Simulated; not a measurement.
## Band-structure calculation of WS₂

System: WS₂ (R3m, 3 atoms in the cell).
Method: DFT, PBE, all-electron LAPW, scalar-relativistic, no spin polarisation.

The structure derives from an entry of the Crystallography Open Database. Figures and captions count atoms from 1; the log counts them from 0 in places.

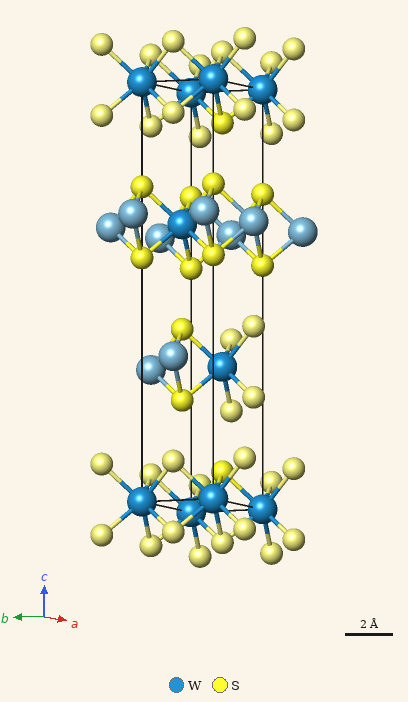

**Figure 1.** The structure as given in the input (ball-and-stick view of the cell 3 times as large as that of the calculation, set on its symmetry axes, seen at an oblique angle; neighbours outside the cell are drawn fainter).

The input:
```yaml
crystal:
  lattice:
    - [1.5790003843, 0.9116362969, 6.16333]
    - [-1.5790003843, 0.9116362969, 6.16333]
    - [0.0, -1.8232725938, 6.16333]
  atoms:
    - { symbol: W, position: [0.0, 0.0, 0.0] }
    - { symbol: S, position: [0.7503, 0.7503, 0.7503] }
    - { symbol: S, position: [0.581, 0.581, 0.581] }
kpoints:
  mp_grid: { grid: [13, 13, 13] }
  band_path:
    path:
      - [0.0, 0.0, 0.0]
      - [0.5, 0.5, 0.5]
      - [0.8187478403, 0.1812521597, 0.5]
      - [0.5, -0.1812521597, 0.1812521597]
      - [0.5, 0.0, 0.0]
      - [0.0, 0.0, 0.0]
      - [0.3406260799, -0.3406260799, 0.0]
      - [0.6593739201, 0.0, 0.3406260799]
      - [0.5, 0.0, 0.5]
    npoints: 14
scf:
  occupations: { method: fermi_dirac, width: 0.08 }
hamiltonian:
  xc: pbe
  pseudopotentials: { kind: all_electron, lapw: { basis_error: 0.0005 } }
output:
  forces: true
  stress: true
  eigenvalues: true
  populations: true
  dos: { projected: true, de: 0.2, e_range: [-14, 8] }
```

Launched with:
```bash
dft run input.yaml --threads 1 --pin off --max-ram 4096MiB --backend cpu --events-out ev --progress --plain --runs-dir out
```

Log:
```
W: projections on atomic orbitals take those of the free atom 1s2 2s2 2p6 3s2 3p6 3d10 4s2 4p6 4d10 4f14 5s2 5p6 5d4 6s2, of charge +0.00 (hamiltonian.pseudopotentials.projection_atoms)
S: projections on atomic orbitals take those of the free atom 1s2 2s2 2p6 3s2 3p4, of charge +0.00 (hamiltonian.pseudopotentials.projection_atoms)
LAPW: plane waves up to 9.092 Å⁻¹, error target 5.0e-4 eV per atom; small_component_spin mean_spin; S in spheres of 1.030 Å, 14 of its electrons in bands, Dirac shells []; W in spheres of 1.361 Å, 44 of its electrons in bands, Dirac shells [] (how accurate: hamiltonian.pseudopotentials.lapw.basis_error, Limitations)
Engine: dft, x86_64-unknown-linux-gnu
Pseudopotentials: kind: all_electron
Pseudopotential: W, LAPW, valence charge 44, lapw/all_electron/scalar/gaussian/W, Koelling and Harmon's equation, gaussian nucleus
Pseudopotential: S, LAPW, valence charge 14, lapw/all_electron/scalar/gaussian/S, Koelling and Harmon's equation, gaussian nucleus
Functional definition: PBE
  parameter kappa = 0.804
  parameter beta = 0.06672455060314922
  exchange = pbe_x(kappa = kappa, mu = beta*pi^2/3)
  correlation = pbe_c(beta = beta)
Crystal: 3 atoms, lattice volume = 53.232 Å³
Basis set: ecut = 314.955319575791 eV, 689 PW (Γ), FFT grids on a1−a3, a2−a3, a3, exchange–correlation at level 2
Bands: 44, of which v1, the nominal top of the filled ones, is band 36 counted from 1 (35 counted from 0)
Symmetry: 6 space group operations
Space group: R3m (ITA 160), of the structure as read, at distance tolerance 3.8e-5 Å
k-points: 231 of 2197 (time reversal used)
Non-local potential: W, projectors of the file, none
Non-local potential: S, projectors of the file, none
Initial density: superposition of atomic densities (chi_scale 0.1, normalization cell, long waves kept (reshape's long-wave potential 0.08 eV rms))
Initial wavefunctions: plane waves of lowest kinetic energy (no species holds an atomic orbital)
Functional: x = pbe(κ = 0.804, μ = 0.2195149727645171), c = pbe(β = 0.06672455060314922)
iter 1 solved again at ethr=1.25e-3 eV; its pass at ethr=1.00e-1 eV (dr2=9.03e-1 eV) is discarded
SCF iter   1: F=—  HF=-460930.374728 eV  |F-HF|=—  |Δ(HF+E_count)|=         —  Δρ=3.85e-2  dr2=9.05e-1  ethr=1.25e-3  ⟨swp⟩=2.0  Hψ=65468  notcnv=0
preconditioner: auto → Resta (q_TF=auto, 2.869 Å⁻¹)  ε∞=2.9  [insulator: Δε(μ)=1.011 eV  Ē_g=21.106 eV  σ=0.080 eV  W_gap=0.99  n_scr=28 (ndim 8)  ℏωp=28.8 eV  f_vac=0.134  D(μ)=0.00/eV (n_scr^D=0)  ε∞_Penn≈2.9]
SCF iter   2: F=—  HF=-460930.083983 eV  |F-HF|=—  |Δ(HF+E_count)|=   2.91e-1  Δρ=1.84e-2  dr2=4.94e-1  ethr=1.25e-3  ⟨swp⟩=2.3  Hψ=29889  notcnv=0
SCF iter   3: F=—  HF=-460930.009343 eV  |F-HF|=—  |Δ(HF+E_count)|=   7.46e-2  Δρ=1.31e-2  dr2=9.86e-2  ethr=6.86e-4  ⟨swp⟩=2.3  Hψ=30101  notcnv=0
iter 4 solved again at ethr=1.24e-5 eV; its pass at ethr=1.37e-4 eV (dr2=8.92e-3 eV) is discarded
SCF iter   4: F=—  HF=-460929.984764 eV  |F-HF|=—  |Δ(HF+E_count)|=   2.46e-2  Δρ=4.02e-3  dr2=8.92e-3  ethr=1.24e-5  ⟨swp⟩=2.0  Hψ=50109  notcnv=0
SCF iter   5: F=—  HF=-460929.986469 eV  |F-HF|=—  |Δ(HF+E_count)|=         —  Δρ=7.00e-4  dr2=3.34e-4  ethr=1.24e-5  ⟨swp⟩=2.0  Hψ=28424  notcnv=0
the basis was enlarged: its passes take 1.1 MiB over the memory plan, 1 of 1 planned eigensolver slots
SCF iter   6: F=—  HF=-460929.986837 eV  |F-HF|=—  |Δ(HF+E_count)|=   3.68e-4  Δρ=3.08e-4  dr2=1.67e-4  ethr=4.64e-7  ⟨swp⟩=3.0  Hψ=30209  notcnv=0
SCF iter   7: F=—  HF=-460929.986829 eV  |F-HF|=—  |Δ(HF+E_count)|=   7.85e-6  Δρ=9.23e-5  dr2=6.12e-6  ethr=2.32e-7  ⟨swp⟩=3.0  Hψ=29445  notcnv=0
SCF iter   8: F=—  HF=-460929.986840 eV  |F-HF|=—  |Δ(HF+E_count)|=   1.08e-5  Δρ=3.18e-5  dr2=6.11e-7  ethr=8.50e-9  ⟨swp⟩=3.0  Hψ=30167  notcnv=0
SCF iter   9: F=—  HF=-460929.986841 eV  |F-HF|=—  |Δ(HF+E_count)|=   1.56e-6  Δρ=1.11e-5  dr2=1.19e-7  ethr=8.48e-10  ⟨swp⟩=3.0  Hψ=30367  notcnv=0
SCF iter  10: F=-460929.986841 eV  HF=-460929.986841 eV  |F-HF|=5.24e-8  |Δ(HF+E_count)|=   1.90e-8  Δρ=6.19e-6  dr2=2.32e-8  ethr=1.65e-10  ⟨swp⟩=3.0  Hψ=29421  notcnv=0
SCF 1 converged in 10 iterations: F = -460929.986841 eV  dr2 = 2.32e-8
```

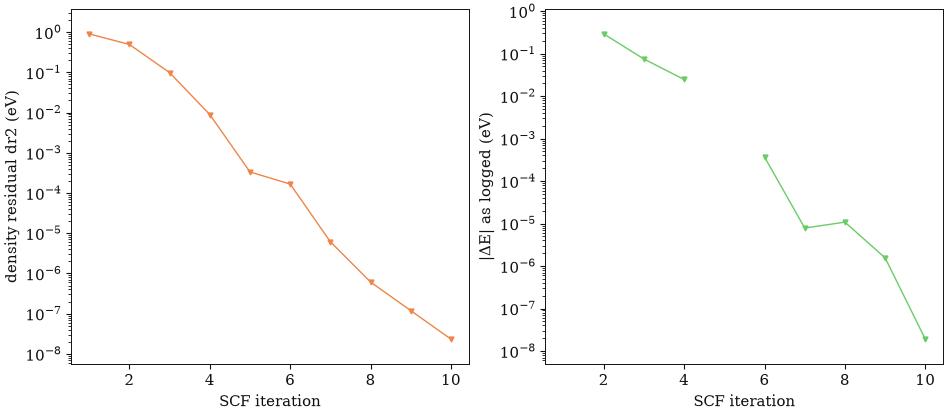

**Figure 2.** Convergence of the self-consistent field: density residual dr2 and size of the energy change against the SCF iteration. The residual falls at every step.

```
NSCF: frozen V_eff on 113 k-points
SCF converged after 10 iterations
Free energy (F): -460929.986841 eV
Harris-Foulkes:  -460929.986841 eV  (|F-HF|=5.24e-8)
Internal energy: -460929.986815 eV  (E = F + TS)
E sigma→0 (E₀):  -460929.986828 eV
Entropy (-TS):   -0.000026 eV (-0.009 meV/atom)
Fermi energy:    14.783046 eV
--- Per-component energies (eV) ---
  E_band       = -7346.335916
  E_kinetic    = 513709.189375
  E_xc         = -10230.680723
  E_electrostatic = -964408.495467  (all electrons and nuclei)
  E_smearing   = -0.000026  (= −TS)
  E_closure    = 0.000000  (closes the sum)
  E_atoms      = -460907.953505  (free atoms, spherical and without spin; not in F)
  Σ components = -460929.986841   (vs F -460929.986841, Δ=0.00e0)
  Basis errors (estimates in eV, not in F): energy 2.4e-4 per atom: plane waves 2.2e-4 (1.2e-4 summed), levels above the bands 8.4e-51, relativity 2.0e-8, radial functions 2.0e-5, core shells 3.1e-8; eigenvalues (radial functions only) 5.9e-7; not estimated: angular momenta, meshes, grids; target (lapw.basis_error) 5.0e-4; muffin-tin radii S 1.030 Å, W 1.361 Å
--- Forces (eV/Å), atoms counted from 1 ---
  atom   1  W     -0.00000000    -0.00000000    -0.61021272
  atom   2  S      0.00000000     0.00000000     0.51230223
  atom   3  S      0.00000000     0.00000000     0.09788362
  max |Σ_I F_I| component: 2.69e-5 eV/Å
--- Stress (GPa, compression-positive) ---
        4.471181       0.000000       0.000000
        0.000000       4.471181       0.000000
        0.000000       0.000000       4.977324
  P = ⅓ Tr σ = 4.6399 GPa (46.399 kbar)
--- Band table (eV; the first three rows and the last of 231) ---
  k-point 0: bands = ["-404.2689", "-404.2670", "-404.2670", "-219.3328", "-219.3328", "-219.3225", "-219.3225", "-219.3125", "-191.7470", "-191.7446", "-136.5348", "-136.5348", "-136.5328", "-136.5328", "-136.4964", "-136.4885", "-60.2284", "-24.5394", "-24.3598", "-24.3598", "-14.5063", "-14.5063", "-14.4994", "-14.4851", "-14.4851", "-14.4824", "-14.4801", "-1.3341", "0.6591", "6.6775", "10.7961", "10.7961", "12.0455", "12.0455", "12.7612", "13.1404", "16.5283", "16.5283", "16.8717", "16.8717", "19.0384", "22.1115", "22.8226", "24.2373"]
  k-point 1: bands = ["-404.2689", "-404.2670", "-404.2670", "-219.3328", "-219.3328", "-219.3225", "-219.3225", "-219.3125", "-191.7470", "-191.7446", "-136.5348", "-136.5348", "-136.5328", "-136.5328", "-136.4964", "-136.4885", "-60.2274", "-24.5355", "-24.3811", "-24.3647", "-14.5064", "-14.5060", "-14.4988", "-14.4855", "-14.4852", "-14.4821", "-14.4809", "-1.2320", "0.6883", "6.8034", "10.5360", "10.8953", "11.6411", "11.8849", "12.8655", "13.2023", "16.4220", "16.6260", "16.6494", "16.8502", "19.5087", "22.5088", "22.8574", "24.1502"]
  k-point 2: bands = ["-404.2689", "-404.2670", "-404.2670", "-219.3328", "-219.3328", "-219.3225", "-219.3225", "-219.3125", "-191.7470", "-191.7446", "-136.5348", "-136.5348", "-136.5328", "-136.5328", "-136.4964", "-136.4885", "-60.2244", "-24.5248", "-24.4399", "-24.3784", "-14.5066", "-14.5051", "-14.4970", "-14.4865", "-14.4857", "-14.4827", "-14.4813", "-0.9383", "0.7724", "7.1518", "9.9126", "10.9252", "11.1626", "11.5111", "12.8014", "13.1579", "15.9391", "16.5454", "16.6832", "17.1904", "20.5149", "22.6984", "23.3061", "24.1152"]
  k-point 230: bands = ["-404.2689", "-404.2670", "-404.2670", "-219.3328", "-219.3328", "-219.3225", "-219.3225", "-219.3125", "-191.7470", "-191.7446", "-136.5348", "-136.5348", "-136.5328", "-136.5328", "-136.4964", "-136.4885", "-60.2274", "-24.5356", "-24.3811", "-24.3647", "-14.5064", "-14.5060", "-14.4988", "-14.4855", "-14.4852", "-14.4821", "-14.4809", "-1.0105", "0.2752", "7.8244", "10.3360", "10.5242", "10.8778", "11.9192", "12.0864", "14.1546", "16.5326", "16.5970", "16.6663", "16.8612", "19.7051", "22.9470", "23.5088", "24.3014"]
--- Löwdin populations: 3 sites ---
  site symbol       q [e]
     0      W     73.5350
     1      S     16.1096
     2      S     16.1238
  spilling = 0.002185 (of n_electrons = 106.000000)
```

File dos.tsv:
```
# E-E_F[eV]	g_bin_mean(E)[states/eV]	N(E)
# format = dft-dos/2
# fermi_ev = 14.783046
# fermi_mp_grid = 13 13 13
# fermi_mp_shift = 0 0 0
# g_bin_mean(E): the states in a bin one row spacing wide, centred on E, divided by that spacing. States that the method places at a single energy (under output.dos.method: tetrahedron, those of a tetrahedron whose four corners have one energy) are counted whole in the row whose bin holds that energy (on the edge of two bins, in the lower row). The sum of g_bin_mean over a run of rows, times the row spacing, is the number of states from half a spacing under the first of them to half a spacing over the last (a plain sum, not the trapezoid rule).
-14.000000	2.756988e0	5.564413e1
-13.800000	3.833326e0	5.633118e1
-13.600000	4.688282e0	5.713828e1
-13.400000	1.750907e0	5.794037e1
-13.200000	0.000000e0	5.800000e1
-13.000000	0.000000e0	5.800000e1
-12.800000	0.000000e0	5.800000e1
-12.600000	0.000000e0	5.800000e1
-12.400000	0.000000e0	5.800000e1
-12.200000	0.000000e0	5.800000e1
-12.000000	0.000000e0	5.800000e1
-11.800000	0.000000e0	5.800000e1
-11.600000	0.000000e0	5.800000e1
-11.400000	0.000000e0	5.800000e1
-11.200000	0.000000e0	5.800000e1
-11.000000	0.000000e0	5.800000e1
-10.800000	0.000000e0	5.800000e1
-10.600000	0.000000e0	5.800000e1
-10.400000	0.000000e0	5.800000e1
-10.200000	0.000000e0	5.800000e1
-10.000000	0.000000e0	5.800000e1
-9.800000	0.000000e0	5.800000e1
-9.600000	0.000000e0	5.800000e1
-9.400000	0.000000e0	5.800000e1
-9.200000	0.000000e0	5.800000e1
-9.000000	0.000000e0	5.800000e1
-8.800000	0.000000e0	5.800000e1
-8.600000	0.000000e0	5.800000e1
-8.400000	0.000000e0	5.800000e1
-8.200000	2.508989e-6	5.800000e1
-8.000000	6.138037e-2	5.800296e1
-7.800000	2.229596e-1	5.802480e1
-7.600000	9.970674e-1	5.814116e1
-7.400000	1.362864e0	5.838670e1
-7.200000	1.753689e0	5.868768e1
-7.000000	3.236929e0	5.917090e1
-6.800000	1.930115e0	5.968249e1
-6.600000	2.013332e0	6.014192e1
-6.400000	2.001128e0	6.052200e1
-6.200000	1.217666e0	6.084698e1
-6.000000	1.202029e0	6.106748e1
-5.800000	1.731238e0	6.138513e1
-5.600000	3.648450e0	6.184738e1
-5.400000	3.811848e0	6.269953e1
-5.200000	1.101958e0	6.316988e1
-5.000000	1.296160e0	6.336967e1
-4.800000	2.125734e0	6.370747e1
-4.600000	4.344304e0	6.427716e1
-4.400000	2.806851e0	6.514861e1
-4.200000	1.715277e0	6.555710e1
-4.000000	1.529739e0	6.585626e1
-3.800000	2.120146e0	6.620727e1
-3.600000	1.452871e0	6.659451e1
-3.400000	3.401174e0	6.699308e1
-3.200000	3.790254e0	6.787221e1
-3.000000	2.998655e0	6.849752e1
-2.800000	2.525386e0	6.904298e1
-2.600000	2.098287e0	6.954370e1
-2.400000	8.916486e-1	6.980085e1
-2.200000	1.532618e0	6.999581e1
-2.000000	3.375573e0	7.050629e1
-1.800000	2.169705e0	7.109829e1
-1.600000	1.591160e0	7.146715e1
-1.400000	9.708707e-1	7.172023e1
-1.200000	5.564287e-1	7.189038e1
-1.000000	2.042642e-1	7.193939e1
-0.800000	1.358245e-1	7.197309e1
-0.600000	7.253076e-2	7.199499e1
-0.400000	1.884967e-3	7.200000e1
-0.200000	0.000000e0	7.200000e1
0.000000	0.000000e0	7.200000e1
0.200000	0.000000e0	7.200000e1
0.400000	0.000000e0	7.200000e1
0.600000	8.174280e-2	7.200000e1
0.800000	6.084913e-1	7.205934e1
1.000000	1.535141e0	7.228046e1
1.200000	2.152354e0	7.263965e1
1.400000	2.594015e0	7.313666e1
1.600000	4.411126e0	7.376116e1
1.800000	4.044659e0	7.470793e1
2.000000	2.906575e0	7.536616e1
2.200000	4.584549e0	7.610038e1
2.400000	2.568762e0	7.686694e1
2.600000	2.228909e0	7.730650e1
2.800000	2.301450e0	7.777283e1
3.000000	1.848879e0	7.822034e1
3.200000	7.686516e-1	7.846091e1
3.400000	1.475955e0	7.861638e1
3.600000	2.451766e0	7.906457e1
3.800000	1.497448e0	7.948616e1
4.000000	9.546292e-1	7.970830e1
4.200000	8.997720e-1	7.989455e1
4.400000	7.153342e-1	8.006210e1
4.600000	5.080301e-1	8.017166e1
4.800000	6.038940e-1	8.028641e1
5.000000	6.678560e-1	8.041249e1
5.200000	7.955657e-1	8.055846e1
5.400000	1.001203e0	8.073230e1
5.600000	1.083016e0	8.095391e1
5.800000	8.824473e-1	8.115088e1
6.000000	8.848968e-1	8.132029e1
6.200000	1.061399e0	8.150995e1
6.400000	1.484429e0	8.176362e1
6.600000	1.552772e0	8.207381e1
6.800000	1.318701e0	8.236551e1
7.000000	1.495640e0	8.264053e1
7.200000	1.656585e0	8.295055e1
7.400000	1.780642e0	8.330437e1
7.600000	1.621081e0	8.363722e1
7.800000	2.492313e0	8.404970e1
8.000000	2.895747e0	8.463145e1
```

File populations.tsv:
```
# site	symbol	l	j	q
# orbitals = lowdin
# n_electrons = 106.000000
# spilling = 0.002185
# projection_atom_W: 1s2 2s2 2p6 3s2 3p6 3d10 4s2 4p6 4d10 4f14 5s2 5p6 5d4 6s2
# projection_atom_S: 1s2 2s2 2p6 3s2 3p4
0	W	0_1S	-	2.000000
0	W	0_2S	-	1.999989
0	W	0_3S	-	1.999860
0	W	0_4S	-	1.998541
0	W	0_5S	-	1.974169
0	W	0_6S	-	0.608519
0	W	1_2P	-	6.000000
0	W	1_3P	-	6.000000
0	W	1_4P	-	5.999973
0	W	1_5P	-	5.996239
0	W	2_3D	-	10.000000
0	W	2_4D	-	9.999955
0	W	2_5D	-	4.958208
0	W	3_4F	-	13.999545
1	S	0_1S	-	1.999926
1	S	0_2S	-	1.994722
1	S	0_3S	-	1.782461
1	S	1_2P	-	5.999190
1	S	1_3P	-	4.333315
2	S	0_1S	-	1.999931
2	S	0_2S	-	1.995107
2	S	0_3S	-	1.793842
2	S	1_2P	-	5.999245
2	S	1_3P	-	4.335695
```

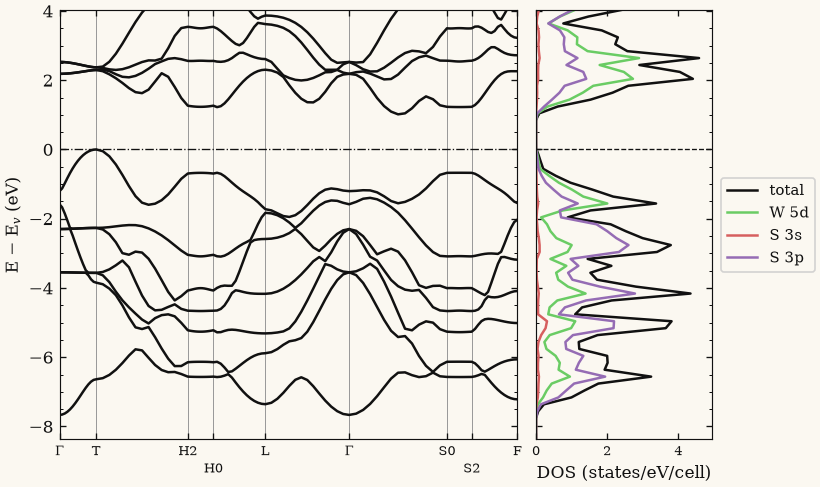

**Figure 3.** Band structure along Γ–T–H2–H0–L–Γ–S0–S2–F and density of states (projected on atomic shells), with energies from the valence-band top. There is a gap of 1.01 eV on this path, indirect, from T to between Γ and S0.

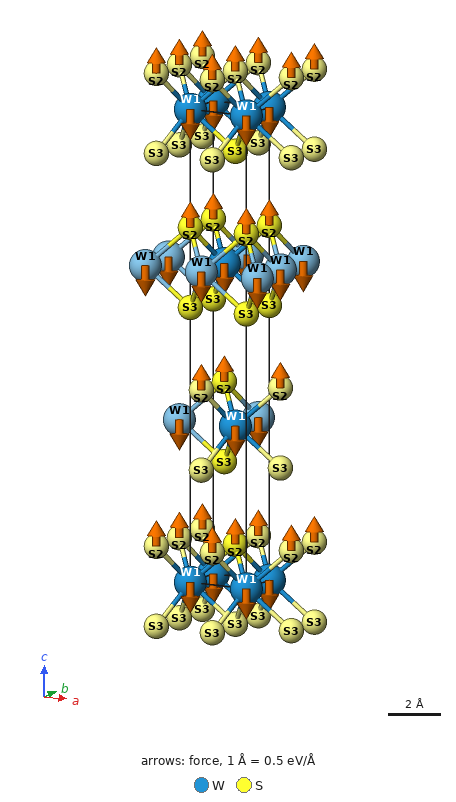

**Figure 4.** Forces on the atoms as orange arrows (ball-and-stick view of the cell 3 times as large as that of the calculation, set on its symmetry axes, seen slightly off an axis; neighbours outside the cell are drawn fainter; atoms are numbered from 1 in the order of the input). The largest act on W1 (0.61 eV/Å); S2 (0.51 eV/Å). The geometry is not a stationary point of this energy.

Summary:

- outcome: converged
- space group (tolerance 0.01 Å): R3m (160)
- electrons in bands (core shells apart): 72
- free energy: −460929.9868 eV
- Fermi energy: 14.783 eV
- pressure: 4.64 GPa
- electronic character: gap of 1.01 eV
- largest force (length of the vector): 0.610 eV/Å
- hardware: 1 thread of Intel Xeon @ 2.90GHz (Ice Lake), 32 GiB of memory available, shared host
- wall time: 4.3 min
- peak memory: 1.2 GiB

Notes:

Spin–orbit coupling is left out, which matters for W.
